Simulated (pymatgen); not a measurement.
# X-ray and neutron powder patterns of Sr₃MnRuO₇

Sr₃MnRuO₇, tetragonal, space group I4mm (No. 107), with a = 3.952 Å and c = 20.465 Å (computed by DFT). Both patterns were computed from this one structure by kinematic theory, for Cu Kα radiation (1.5418 Å) and neutrons of 2.0775 Å (nuclear scattering alone). The axis d doesn’t depend on the wavelength, so lines of the same planes stand at the same place.

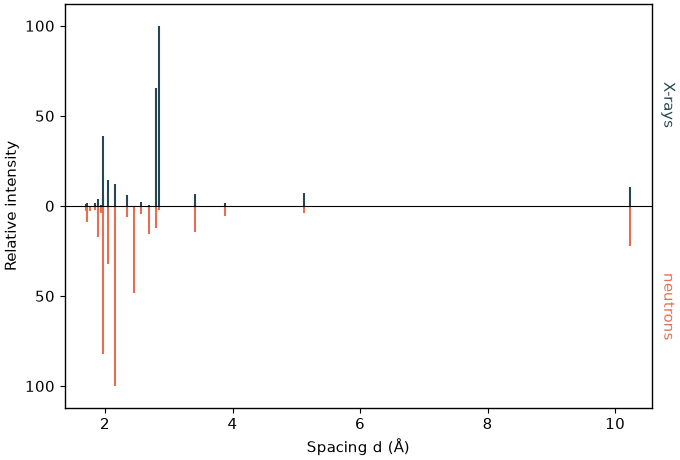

In the range that both cover, (105) (d = 2.843 Å) is the strongest line with X-rays and (116) (d = 2.162 Å) with neutrons. (116) goes from 12 % with X-rays to 100 % with neutrons. (105) goes from 100 % with X-rays to 2 % with neutrons. X-rays scatter from electrons, so Ru with 44 of them outweighs O with 8, and the atoms' scattering falls off towards small d. Neutrons scatter from nuclei, without such a fall-off, and with scattering lengths that have nothing to do with the number of electrons: 7.0 fm for Ru, 7.0 fm for Sr, −3.7 fm for Mn and 5.8 fm for O. The negative sign of Mn means a phase opposite to that of the other nuclei. The X-ray pattern was computed with B factors of 0.2 to 0.4 Å², the neutron pattern with the atoms at rest. Both patterns are scaled to their strongest line in the range shown; lines under about 1 % are missing. The run says nothing on whether this crystal structure is the stable one.

Measured cost of the runs behind these results (pymatgen, Sr3MnRuO7), all on 1 thread of Arm Neoverse V1, shared host:

| run | wall time |
| --- | --- |
| X-ray powder pattern | 1.6 s |
| neutron powder pattern | 1.6 s |
